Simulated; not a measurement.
# GdSe: density of states by spin

GdSe in the cubic space group Fm3̄m, a = 5.771 Å. An LDA+U calculation by the program (a plane-wave cutoff of 420 eV and 8 × 8 × 8 k-points); the density of states was taken on 12 × 12 × 12 k-points. An effective U acts on Gd f (6 eV). Moments: Gd 7.1 μB, on a single atom of the cell. Other orders can lie lower.

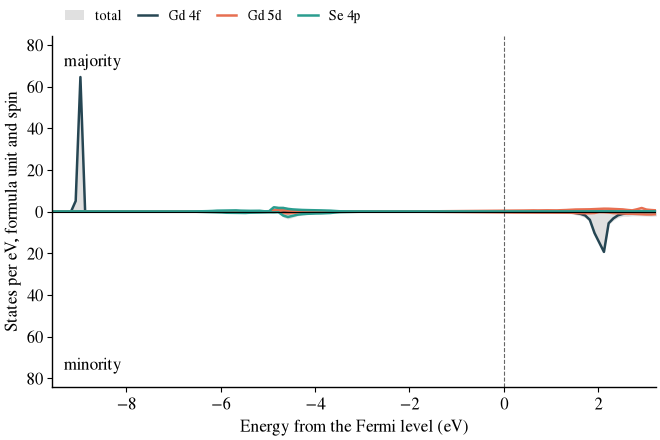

The net spin moment, the surplus of filled majority states, is 7.26 μB per formula unit. At the Fermi level the two spins have 0.54 (majority) and 0.46 (minority) states per eV and formula unit.

Cost of the run (SCF, bands and DOS, LDA+U, spin-polarised, GdSe, 2 atoms, k-mesh 8×8×8, cutoff 420 eV, dense mesh 12×12×12): 11 s of wall time on 2 threads of Arm Neoverse V1, shared host.
